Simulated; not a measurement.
# Capture of a hole: V_Cl(2) in AlCl₃

A Cl vacancy (V_Cl(2)) in AlCl₃ (C2/m), in a supercell of 64 atoms. It takes up a hole and goes from charge 0 to +1, without light: the energy goes into the lattice (LDA curves).

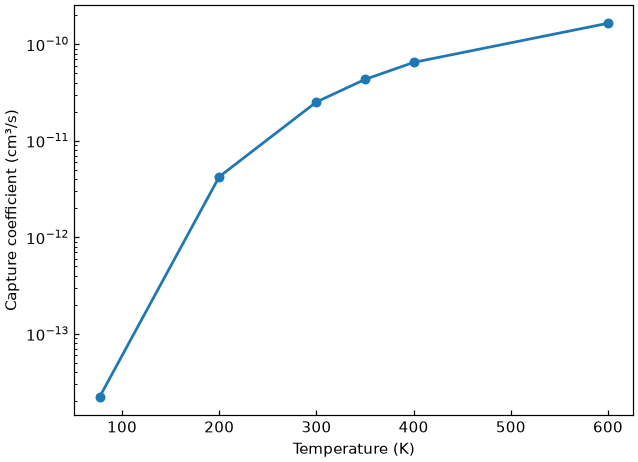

At 300 K the coefficient is 2.5 × 10⁻¹¹ cm³/s. With 1 × 10¹⁷ such defects per cm³ a free hole would last about 4.0 × 10⁻⁷ s if nothing else caught it; capture with light isn't counted. From 77 to 600 K it changes by a factor of 7400, upwards, as is usual for capture by vibrations. The rate allows for one effective coordinate of the defect and for a long-range polar vibration of the host, which can carry much of it. In LDA each capture sets 3.40 eV free, which goes into vibrations; as the gap is too small there, the true figure may well be larger. Such rates depend exponentially on the curves, so errors of a power of ten or more are common, and a semilocal functional misplaces the level. The host's structure is taken as given; whether AlCl₃ has it at room conditions isn't tested.

Values given without a source come from calculations.

Wall times in the study that this comes from, which may hold more runs than are used here, all on 4 threads of Intel Xeon Platinum 8488C (Sapphire Rapids), shared host:

| run | level | formula | atoms | charge | k-mesh | cutoff | runs | wall time |
| --- | --- | --- | --- | --- | --- | --- | --- | --- |
| cell relaxation | LDA | AlCl3 | 8 | 0 | 6×6×5 | 420 eV | 1 | 12 s |
| SCF | LDA | AlCl3; Al16Cl47 | 8 to 64 | 0 to +1 | 1×1×1 to 6×6×5 | 420 eV | 4 | 0.86 to 6 s each |
| relaxation of atoms | LDA | AlCl3; Al16Cl47 | 16 to 64 | 0 to +1 | 1×1×1 to 2×2×1 | 420 eV | 4 | 1.4 to 18 s each |
| relaxation of atoms | LDA, spin-polarised | Al16Cl47 | 63 | 0 | 1×1×1 | 420 eV | 1 | 47 s |
| SCF | LDA, spin-polarised | Al16Cl47 | 63 | 0 | 1×1×1 | 420 eV to 820 eV | 2 | 12 to 42 s each |
| SCF and fields at the nuclei | LDA, spin-polarised | Al16Cl47 | 63 | 0 | 1×1×1 | 420 eV | 1 | 17 s |
| SCF and bands | LDA | AlCl3 | 8 | 0 | 6×6×5 | 420 eV | 2 | 5.3 to 5.9 s each |
| SCF, from a saved state | LDA | Al16Cl47 | 63 | +1 | 1×1×1 | 420 eV | 9 | 2.6 to 5.7 s each |
| SCF, from a saved state | LDA, spin-polarised | Al16Cl47 | 63 | 0 | 1×1×1 | 420 eV to 820 eV | 13 | 4.8 to 37 s each |
| SCF and states at listed k-points, from a saved state | LDA | AlCl3 | 8 | 0 | 6×6×5 | 420 eV | 1 | 1.5 s |
| capture-carriers (post-processing) | LDA | Al16Cl47 | 63 | +1 | – | – | 1 | 1 s |

Each time is that of one step. Some steps read the files of earlier runs, which need not all be listed here.
